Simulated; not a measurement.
# Rb_Al in AlN (F-43m), charge +1

One charge state (+1) of a substitutional impurity in AlN (F-43m), run in a cell of 54 host atoms with 1 Al taken out and 1 Rb put in.

Calculated with an electronic-structure code; plane-wave PAW DFT, r2SCAN; relaxation and single points of a defect supercell at fixed charge in a uniform background.

## Step 1: Starting point

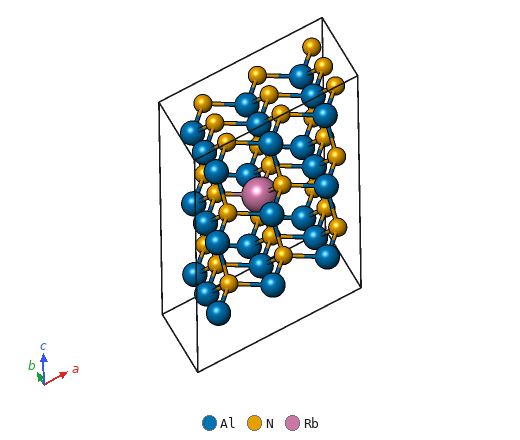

The starting structure, seen slightly off an axis (aluminium blue, nitrogen orange, rubidium pink).

The cell holds 54 atoms: 26 Al, 27 N and 1 Rb. Cell: a = 9.269 Å, b = 9.269 Å, c = 9.269 Å, α = 60.0°, β = 60.0°, γ = 60.0°. It derives from AlN (space group F-43m). Nearest the centre at fractional (0.333, 0.667, 0.667): Rb35 at 0.00 Å, N34 at 1.89 Å, N30 at 1.89 Å, N18 at 1.89 Å, N36 at 1.89 Å, Al23 at 3.09 Å, Al31 at 3.09 Å, Al5 at 3.09 Å. The cell carries charge +1.

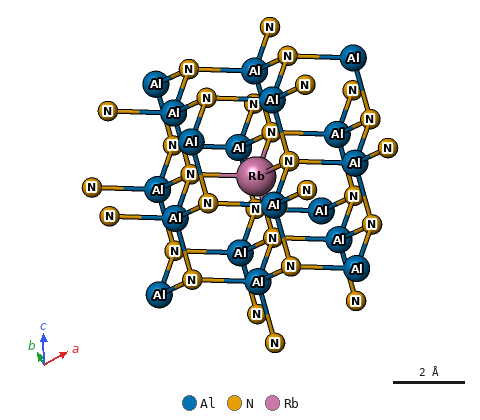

The atoms within 5 Å of the centre.

Structure file:

```xyz
54
Lattice="0.0000 6.5542 6.5542 6.5542 0.0000 6.5542 6.5542 6.5542 0.0000" Properties=species:S:1:pos:R:3 pbc="T T T"
Al    0.0000    0.0000    0.0000
N     1.0924    1.0924    1.0924
Al    2.1847    2.1847    0.0000
N     3.2771    3.2771    1.0924
Al    4.3695    4.3695    0.0000
N     5.4618    5.4618    1.0924
Al    2.1847    0.0000    2.1847
N     3.2771    1.0924    3.2771
Al    4.3695    2.1847    2.1847
N     5.4618    3.2771    3.2771
Al    6.5542    4.3695    2.1847
N     7.6466    5.4618    3.2771
Al    4.3695    0.0000    4.3695
N     5.4618    1.0924    5.4618
Al    6.5542    2.1847    4.3695
N     7.6466    3.2771    5.4618
Al    8.7389    4.3695    4.3695
N     9.8313    5.4618    5.4618
Al    0.0000    2.1847    2.1847
N     1.0924    3.2771    3.2771
Al    2.1847    4.3695    2.1847
N     3.2771    5.4618    3.2771
Al    4.3695    6.5542    2.1847
N     5.4618    7.6466    3.2771
Al    2.1847    2.1847    4.3695
N     3.2771    3.2771    5.4618
Al    4.3695    4.3695    4.3695
N     5.4618    5.4618    5.4618
Al    6.5542    6.5542    4.3695
N     7.6466    7.6466    5.4618
Al    4.3695    2.1847    6.5542
N     5.4618    3.2771    7.6466
Al    6.5542    4.3695    6.5542
N     7.6466    5.4618    7.6466
Rb    8.7389    6.5542    6.5542
N     9.8313    7.6466    7.6466
Al    0.0000    4.3695    4.3695
N     1.0924    5.4618    5.4618
Al    2.1847    6.5542    4.3695
N     3.2771    7.6466    5.4618
Al    4.3695    8.7389    4.3695
N     5.4618    9.8313    5.4618
Al    2.1847    4.3695    6.5542
N     3.2771    5.4618    7.6466
Al    4.3695    6.5542    6.5542
N     5.4618    7.6466    7.6466
Al    6.5542    8.7389    6.5542
N     7.6466    9.8313    7.6466
Al    4.3695    4.3695    8.7389
N     5.4618    5.4618    9.8313
Al    6.5542    6.5542    8.7389
N     7.6466    7.6466    9.8313
Al    8.7389    8.7389    8.7389
N     9.8313    9.8313    9.8313
```

Screening for the image-charge correction: ε∞ = 4.64, ε0 = 8.51, computed on the host (DFPT, PBEsol, on the r2SCAN cell), and a cell off the functional's own equilibrium shifts the ionic part.

The cell's shortest repeat is 9.3 Å.

The total moment is held at 3 μB.

## Step 2: Relaxation, r2SCAN

Each atom starts 0.05 Å or so off its site in a random direction: a symmetric start keeps its symmetry, and would miss off-centre moves and Jahn–Teller distortions. Forces are taken at one point at (¼, ¼, ¼). The cell holds 1 electron fewer than the neutral one, with a uniform background that keeps it neutral on the whole. The moment is locked at 3 μB to get this spin state; other moments, where tried, are runs of their own.

Input file qp1_M3.relax/input.yaml:

```yaml
crystal:
  lattice:
    - [0.0, 6.55418986, 6.55418986]
    - [6.55418986, 0.0, 6.55418986]
    - [6.55418986, 6.55418986, 0.0]
  atoms:
    - { symbol: Al, position: [0.0, 0.0, 0.0] }
    - { symbol: "N", position: [0.08333333, 0.08333333, 0.08333333] }
    - { symbol: Al, position: [0.0, 0.0, 0.33333333] }
    - { symbol: "N", position: [0.08333333, 0.08333333, 0.41666667] }
    - { symbol: Al, position: [0.0, 0.0, 0.66666667] }
    - { symbol: "N", position: [0.08333333, 0.08333333, 0.75] }
    - { symbol: Al, position: [0.0, 0.33333333, 0.0] }
    - { symbol: "N", position: [0.08333333, 0.41666667, 0.08333333] }
    - { symbol: Al, position: [0.0, 0.33333333, 0.33333333] }
    - { symbol: "N", position: [0.08333333, 0.41666667, 0.41666667] }
    - { symbol: Al, position: [0.0, 0.33333333, 0.66666667] }
    - { symbol: "N", position: [0.08333333, 0.41666667, 0.75] }
    - { symbol: Al, position: [0.0, 0.66666667, 0.0] }
    - { symbol: "N", position: [0.08333333, 0.75, 0.08333333] }
    - { symbol: Al, position: [0.0, 0.66666667, 0.33333333] }
    - { symbol: "N", position: [0.08333333, 0.75, 0.41666667] }
    - { symbol: Al, position: [0.0, 0.66666667, 0.66666667] }
    - { symbol: "N", position: [0.08333333, 0.75, 0.75] }
    - { symbol: Al, position: [0.33333333, 0.0, 0.0] }
    - { symbol: "N", position: [0.41666667, 0.08333333, 0.08333333] }
    - { symbol: Al, position: [0.33333333, 0.0, 0.33333333] }
    - { symbol: "N", position: [0.41666667, 0.08333333, 0.41666667] }
    - { symbol: Al, position: [0.33333333, 0.0, 0.66666667] }
    - { symbol: "N", position: [0.41666667, 0.08333333, 0.75] }
    - { symbol: Al, position: [0.33333333, 0.33333333, 0.0] }
    - { symbol: "N", position: [0.41666667, 0.41666667, 0.08333333] }
    - { symbol: Al, position: [0.33333333, 0.33333333, 0.33333333] }
    - { symbol: "N", position: [0.41666667, 0.41666667, 0.41666667] }
    - { symbol: Al, position: [0.33333333, 0.33333333, 0.66666667] }
    - { symbol: "N", position: [0.41666667, 0.41666667, 0.75] }
    - { symbol: Al, position: [0.33333333, 0.66666667, 0.0] }
    - { symbol: "N", position: [0.41666667, 0.75, 0.08333333] }
    - { symbol: Al, position: [0.33333333, 0.66666667, 0.33333333] }
    - { symbol: "N", position: [0.41666667, 0.75, 0.41666667] }
    - { symbol: Rb, position: [0.33333333, 0.66666667, 0.66666667] }
    - { symbol: "N", position: [0.41666667, 0.75, 0.75] }
    - { symbol: Al, position: [0.66666667, 0.0, 0.0] }
    - { symbol: "N", position: [0.75, 0.08333333, 0.08333333] }
    - { symbol: Al, position: [0.66666667, 0.0, 0.33333333] }
    - { symbol: "N", position: [0.75, 0.08333333, 0.41666667] }
    - { symbol: Al, position: [0.66666667, 0.0, 0.66666667] }
    - { symbol: "N", position: [0.75, 0.08333333, 0.75] }
    - { symbol: Al, position: [0.66666667, 0.33333333, 0.0] }
    - { symbol: "N", position: [0.75, 0.41666667, 0.08333333] }
    - { symbol: Al, position: [0.66666667, 0.33333333, 0.33333333] }
    - { symbol: "N", position: [0.75, 0.41666667, 0.41666667] }
    - { symbol: Al, position: [0.66666667, 0.33333333, 0.66666667] }
    - { symbol: "N", position: [0.75, 0.41666667, 0.75] }
    - { symbol: Al, position: [0.66666667, 0.66666667, 0.0] }
    - { symbol: "N", position: [0.75, 0.75, 0.08333333] }
    - { symbol: Al, position: [0.66666667, 0.66666667, 0.33333333] }
    - { symbol: "N", position: [0.75, 0.75, 0.41666667] }
    - { symbol: Al, position: [0.66666667, 0.66666667, 0.66666667] }
    - { symbol: "N", position: [0.75, 0.75, 0.75] }
  host:
    repeats: [3, 3, 3]
    atoms:
      - { symbol: Al, position: [0.0, 0.0, 0.0] }
      - { symbol: "N", position: [0.25, 0.25, 0.25] }
total_charge: 1
basis:
  ecutwfc: 500
  xc_grid: 2
hamiltonian:
  xc: r2scan
  pseudopotentials: { kind: paw, paw: { folder: soft_1 } }
kpoints:
  mp_grid: { grid: [1, 1, 1], shift: [0.25, 0.25, 0.25] }
magnetization:
  spin_polarized: true
  initial_magnetization: 3
  spin_locking: { lock_magnetization: hard }
scf:
  occupations: { method: fixed }
  max_iter: 80
output:
  forces: true
  charged_corrections:
    epsilon: 4.64
    static_epsilon: 8.51
    defect_position: [0.333333, 0.666667, 0.666667]
relax:
  f_tol: 0.02
  max_steps: 80
  random_displacement: { amplitude: 0.05, seed: 6615 }
checkpoint:
  write: "../qp1_M3.relax.run"
  compress: false
  write_wavefunctions: true
  write_every: 100000
```

Command:

```console
$ dft run input.yaml --threads 4 --pin off --max-ram 7536MiB --backend cpu --events-out ev --progress --plain --runs-dir out
```

Numbers of over 12 decimals in the logs are rounded to 6 here.

The program printed:

```text
[... repeated set-up lines and file paths are left out, and long positions are rounded to six places ...]
Warning: This run holds its total moment fixed (magnetization.spin_locking.lock_magnetization: hard) and mixes its density by anderson or broyden (scf.mixing.algorithm, typed or taken by auto). [...]
Engine: dft, aarch64-unknown-linux-gnu
Pseudopotentials: kind: paw
Pseudopotential: Al, paw, valence charge 3, recommended cutoff 500 eV (meta_gga), soft_1/Al.paw
Pseudopotential: N, paw, valence charge 5, recommended cutoff 500 eV (meta_gga), soft_1/N.paw
Pseudopotential: Rb, paw, valence charge 9, recommended cutoff 500 eV (meta_gga), soft_1/Rb.paw
Functional definition: r2SCAN
  parameter k0 = 0.174
  parameter k1 = 0.065
  parameter a1 = 4.9479
  exchange = r2scan_x(k0 = k0, k1 = k1, a1 = a1)
  correlation = r2scan_c
Crystal: 54 atoms, lattice volume = 563.102 Å³
Basis set: ecut = 500 eV, 14331 PW (Γ), exchange–correlation on 144×144×144 points (8 copies of the dense FFT grid, shifted against one another)
Bands: 166, of which v1, the nominal top of the filled ones, is band 111 counted from 1 (110 counted from 0)
Symmetry: 1 space group operations
k-points: 1
Non-local potential: Al, projectors of the file, l = 0: 2, l = 1: 2, l = 2: 1
Non-local potential: N, projectors of the file, l = 0: 2, l = 1: 2, l = 2: 1
Non-local potential: Rb, projectors of the file, l = 0: 3, l = 1: 2, l = 2: 2
PAW form: soft (Blöchl's): semilocal exchange-correlation on the pseudo side does not see the compensation charge
PAW frozen core: Al, regenerated for the run's functional (the file was generated under x = pbe(κ = 0.804, μ = 0.219515), c = pbe(β = 0.066725))
PAW frozen core: N, regenerated for the run's functional (the file was generated under x = pbe(κ = 0.804, μ = 0.219515), c = pbe(β = 0.066725))
PAW frozen core: Rb, regenerated for the run's functional (the file was generated under x = pbe(κ = 0.804, μ = 0.219515), c = pbe(β = 0.066725))
PAW one-centre angular grid: Al, 302 points (default); XC on 160 Gauss nodes
PAW one-centre angular grid: N, 302 points (default); XC on 160 Gauss nodes
PAW one-centre angular grid: Rb, 302 points (default); XC on 160 Gauss nodes
Initial density: superposition of atomic densities (chi_scale 0.1, normalization cell, long waves kept (reshape's long-wave potential 0.11 eV rms))
Starting moments: Σ|m| = 3 μB on 54 of 54 sites
Initial wavefunctions: pseudopotential atomic-orbital guess
Functional: x = r2scan, c = r2scan; τ floored in thin density (d = 2e-4 eV/Å³)
SCF iter   1: F=—  HF=-27821.725524 eV  |F-HF|=—  |Δ(HF+E_count)|=         —  Δρ=7.18e-2 (↑7.18e-2 ↓6.81e-2)  dr2=1.33e2  dr2_τ=3.81e0  dr2_m=9.93e-1  M=3.000 μB ∫|m|=3.013 μB  β_m=1.20  ethr=3.10e-3  ⟨swp⟩=5.0  Hψ=1148  notcnv=0  defer=100
preconditioner: auto → Resta (q_TF=auto, 2.334 Å⁻¹)  ε∞=3.4  [insulator: Δε(μ)=0.244 eV  Ē_g=15.081 eV  n_scr=112 (ndim 8)  ℏωp=23.2 eV  f_vac=0.000  ε∞_Penn≈3.4]
spin=Collinear: Resta preconditioning applied to the charge; magnetization (m = ρ↑ − ρ↓) channel mixes plain (no charge-response kernel on spin).
SCF iter   2: F=—  HF=-27796.023347 eV  |F-HF|=—  |Δ(HF+E_count)|=    2.57e1  Δρ=3.60e-2 (↑3.60e-2 ↓3.59e-2)  dr2=3.72e1  dr2_τ=2.85e-1  dr2_m=1.91e-2  M=3.000 μB ∫|m|=3.175 μB  β_m=1.20  ethr=3.10e-3  ⟨swp⟩=3.0  Hψ=581  notcnv=0  defer=105  κ⁻¹=1.0e0(r=1)
SCF iter   3: F=—  HF=-27791.407354 eV  |F-HF|=—  |Δ(HF+E_count)|=    4.62e0  Δρ=1.80e-2 (↑1.80e-2 ↓1.76e-2)  dr2=4.62e0  dr2_τ=4.90e-2  dr2_m=1.18e-2  M=3.000 μB ∫|m|=3.217 μB  β_m=1.20  ethr=3.10e-3  ⟨swp⟩=3.0  Hψ=465  notcnv=0  defer=104  κ⁻¹=6.5e-2(r=2)
SCF iter   4: F=—  HF=-27791.940985 eV  |F-HF|=—  |Δ(HF+E_count)|=   5.34e-1  Δρ=1.19e-2 (↑1.18e-2 ↓1.19e-2)  dr2=1.62e0  dr2_τ=2.34e-2  dr2_m=1.65e-3  M=3.000 μB ∫|m|=3.194 μB  β_m=1.20  ethr=2.09e-3  ⟨swp⟩=2.0  Hψ=353  notcnv=0  defer=106  κ⁻¹=6.7e-3(r=3)
SCF iter   5: F=—  HF=-27792.105860 eV  |F-HF|=—  |Δ(HF+E_count)|=   1.65e-1  Δρ=2.25e-3 (↑1.99e-3 ↓2.25e-3)  dr2=6.27e-2  dr2_τ=1.44e-3  dr2_m=4.25e-3  M=3.000 μB ∫|m|=3.156 μB  β_m=1.20  ethr=7.31e-4  ⟨swp⟩=3.0  Hψ=458  notcnv=0  defer=105  κ⁻¹=5.3e-4(r=4)
SCF iter   6: F=—  HF=-27792.121031 eV  |F-HF|=—  |Δ(HF+E_count)|=   1.52e-2  Δρ=1.05e-3 (↑1.05e-3 ↓1.02e-3)  dr2=1.91e-2  dr2_τ=2.58e-4  dr2_m=2.39e-4  M=3.000 μB ∫|m|=3.171 μB  β_m=1.20  ethr=2.83e-5  ⟨swp⟩=2.5  Hψ=514  notcnv=0  defer=107  κ⁻¹=2.6e-4(r=5)
SCF iter   7: F=—  HF=-27792.124357 eV  |F-HF|=—  |Δ(HF+E_count)|=   3.33e-3  Δρ=5.31e-4 (↑4.93e-4 ↓5.31e-4)  dr2=3.20e-3  dr2_τ=6.83e-5  dr2_m=8.15e-5  M=3.000 μB ∫|m|=3.176 μB  β_m=1.20  ethr=8.62e-6  ⟨swp⟩=2.5  Hψ=459  notcnv=0  defer=107  κ⁻¹=5.1e-5(r=6)
SCF iter   8: F=—  HF=-27792.125025 eV  |F-HF|=—  |Δ(HF+E_count)|=   6.68e-4  Δρ=3.12e-4 (↑2.93e-4 ↓3.12e-4)  dr2=1.15e-3  dr2_τ=1.90e-5  dr2_m=1.61e-5  M=3.000 μB ∫|m|=3.175 μB  β_m=1.20  ethr=1.45e-6  ⟨swp⟩=2.0  Hψ=505  notcnv=0  defer=107  κ⁻¹=6.5e-6(r=7)
SCF iter   9: F=—  HF=-27792.125358 eV  |F-HF|=—  |Δ(HF+E_count)|=   3.33e-4  Δρ=1.21e-4 (↑1.10e-4 ↓1.21e-4)  dr2=2.21e-4  dr2_τ=2.62e-6  dr2_m=3.74e-6  M=3.000 μB ∫|m|=3.173 μB  β_m=1.20  ethr=5.18e-7  ⟨swp⟩=2.0  Hψ=456  notcnv=0  defer=107  κ⁻¹=9.2e-7(r=8)
[...]
relax step   7: F+E_penalty+E_count = -27800.67106389 eV  Δ(F+E_penalty+E_count) = -1.068e-3 eV  max|allowed force component| = 1.448e-2 eV/Å  Δτ_max = 0.0104 Å  (9 SCF iters, accepted)
NSCF: frozen V_eff on 1 k-points
the band table was solved once a step of the walk had ended and its energy, with any forces and stress, was formed, with the checks that follow a solve (1881 applications of the Hamiltonian). They found nothing against the state; [...]
iter 1 solved again at ethr=3.21e-11 eV; its pass at ethr=3.10e-3 eV (dr2=7.09e-8 eV) is discarded
SCF iter   1: F=—  HF=-27800.671064 eV  |F-HF|=—  |Δ(HF+E_count)|=         —  Δρ=2.25e-6 (↑2.06e-6 ↓2.25e-6)  dr2=7.10e-8  dr2_τ=8.97e-10  dr2_m=1.26e-9  M=3.000 μB ∫|m|=3.346 μB  β_m=1.20  ethr=3.21e-11  ⟨swp⟩=1.0  Hψ=922  notcnv=0
SCF iter   2: F=-27800.671064 eV  HF=-27800.671064 eV  |F-HF|=4.87e-9  |Δ(HF+E_count)|=   8.19e-9  Δρ=1.51e-6 (↑1.46e-6 ↓1.51e-6)  dr2=3.63e-8  dr2_τ=3.63e-10  dr2_m=1.74e-10  M=3.000 μB ∫|m|=3.346 μB  ethr=3.21e-11  ⟨swp⟩=3.0  Hψ=750  notcnv=0
SCF 8 converged in 2 iterations: F = -27800.671064 eV  dr2 = 3.63e-8
NSCF: frozen V_eff on 1 k-points
the band table was solved once a step of the walk had ended and its energy, with any forces and stress, was formed, with the checks that follow a solve (1269 applications of the Hamiltonian). They found nothing against the state; [...]
SCF converged after 2 iterations
Stability not checked: this state was not tested for a lower state beside it, because the mixer in use, unlike msr1, does not test its closes by its own steps (another_mixer; see scf.mixing.algorithm and scf.lower_state_search)
Magnetization: 3.0000 μB (112.0000 up, 109.0000 down)
Absolute magnetization: 3.3508 μB (∫|ρ↑−ρ↓|, with the PAW one-centre terms)
Spin contamination: 0.0296 ħ² per cell (⟨S²⟩ above its minimum at these occupations)
Per-site moments (μB) at R_I (Å): [(2.1714096194347395e-5, 0.779292), (-0.000713072, 0.779438), (2.9190625506417275e-5, 0.779681), [... 51 left out ...]
Free energy (F): -27800.671064 eV
Harris-Foulkes:  -27800.671064 eV  (|F-HF|=4.87e-9)
Internal energy: -27800.671064 eV  (E = F + TS)
E sigma→0 (E₀):  -27800.671064 eV
Fermi energy:    7.682319 (↑ 7.254539, ↓ 7.682319) eV
--- Per-component energies (eV) ---
  E_band       = 307.208203
  E_kinetic    = 4428.221005
  E_local      = -6026.171346  (includes V_loc(G=0)·N_el)
  E_nonlocal   = 1362.306351
  E_hartree    = 2178.875207
  E_xc         = -2677.501832
  E_vxc        = -3283.802312  (∫ρ·V_xc dr)
  E_paw        = -18501.583609  (= ΣΔE_a)
  E_vpaw       = -705.692242  (= ΣTr[D̂ρ^β])
  E_aug_tail   = -0.000158  (compensation charges beyond the density's cutoff)
  E_vtau       = 174.596429  (kinetic-family band-sum trace: ∫τ·v_τ [+ j·A + Jᵃ·Aᵃ] dr)
  E_ewald      = -8562.308694
  E_core_change = -2.507988  (= ΣΔE_core)
  E_smearing   = -0.000000  (= −TS)
  E_closure    = 0.000000  (closes the sum)
  E_deformation_potential = 17.613179  (in the stress; not in F)
  Σ components = -27800.671064   (vs F -27800.671064, Δ=0.00e0)
--- Forces (eV/Å), atoms counted from 1 ---
  atom   1  Al     0.00132297    -0.00373365    -0.00096575
  atom   2  N     -0.00328815    -0.00165262     0.00158376
  [... 2 atoms left out ...]
  atom   5  Al     0.00228617    -0.00543403    -0.00217195
  [... 7 atoms left out ...]
  atom  13  Al     0.00624707     0.00445004     0.00171121
  [... 4 atoms left out ...]
  atom  18  N      0.00210743     0.00064653    -0.00115836
  [... 4 atoms left out ...]
  atom  23  Al    -0.00272088     0.00165534     0.00626541
  [... 6 atoms left out ...]
  atom  30  N      0.00475812     0.00236673     0.00157775
  atom  31  Al    -0.00130819    -0.00045773    -0.00665199
  [... 2 atoms left out ...]
  atom  34  N     -0.00114621     0.00141850    -0.00741451
  atom  35  Rb     0.00000675     0.00039699     0.00378417
  atom  36  N     -0.00274606     0.00231557    -0.00091605
  [... 16 atoms left out ...]
  atom  53  Al    -0.00103080    -0.00588647     0.00156578
  [... 1 atom left out ...]
  max |Σ_I F_I| component: 6.74e-3 eV/Å
--- Charged-cell corrections in eV (Makov–Payne, q = +1.000 e, ε = 8.510) ---
  F (periodic)     = -27800.671064  (uncorrected; the corrections below are reported, never added to it)
  E_corr1          = +0.295917  (monopole, q²α_M/2εL)
  F Makov-Payne    = -27800.375147  (F + E_corr1; no measured alignment; for a localised charge, not one spread in a band: unchecked)
  no potential alignment in this run, which stands beside a crystal: run the host's input off dft write-host-input, and read the two finished runs by dft place-levels (neither reads a slab, a wire or a sheet, whose cell leaves a vacuum)
--- Band table (eV) ---
  k-point 0 ↑: bands = ["-18.9372", "-8.7723", "-8.1973", "-7.9355", [... 158 left out ...] "18.7419", "18.7422", "18.7434", "18.9037"]
  k-point 0 ↓: bands = ["-18.7350", "-8.6331", "-7.9379", "-7.5596", [... 158 left out ...] "18.7654", "18.7661", "18.8021", "18.9509"]
--- Relaxed structure (7 steps of the walk, 7 accepted, 0 SCFs on fresh bases) ---
  F+E_penalty+E_count = -27800.67106389 eV   max|allowed force component| = 1.448e-2 eV/Å
  atoms:
    - { symbol: Al, position: [-0.000916, -0.000176, 0.001204] }
    - { symbol: N, position: [0.083242, 0.083007, 0.084491] }
    [... 2 atoms left out ...]
    - { symbol: Al, position: [-0.007478, 0.008483, 0.666700] }
    [... 7 atoms left out ...]
    - { symbol: Al, position: [-0.007548, 0.665293, 0.009896] }
    [... 4 atoms left out ...]
    - { symbol: N, position: [0.022347, 0.770387, 0.771748] }
    [... 4 atoms left out ...]
    - { symbol: Al, position: [0.331011, 0.009568, 0.665857] }
    [... 6 atoms left out ...]
    - { symbol: N, position: [0.437109, 0.355354, 0.771841] }
    - { symbol: Al, position: [0.331096, 0.664483, 0.010964] }
    [... 2 atoms left out ...]
    - { symbol: N, position: [0.436965, 0.770346, 0.357183] }
    - { symbol: Rb, position: [0.332087, 0.665065, 0.666956] }
    - { symbol: N, position: [0.436336, 0.769772, 0.771104] }
    [... 16 atoms left out ...]
    - { symbol: Al, position: [0.676203, 0.664411, 0.665905] }
    [... 1 atom left out ...]
```

Elapsed: 2 min, on 4 threads of Arm Neoverse V2, shared host; peak memory 1.8 GiB.

(Part 1 of 2 ends here.)

[Logs are printed without paths, hosts, clocks, repeated set-up lines and the standing remarks that a program may print on its own settings, such as how far it seeks lower states.]

[Hosts, paths, dates, database ids (printed as entryN), source tags and the programs' standing remarks are cut or masked in the printed files.]

[A defect's name tells the site on which it was built; relaxed atoms can leave that site.]

[For some hosts the program warned that the k-mesh of the response run may be too coarse for force constants and the static dielectric constant; such warnings are not shown here.]
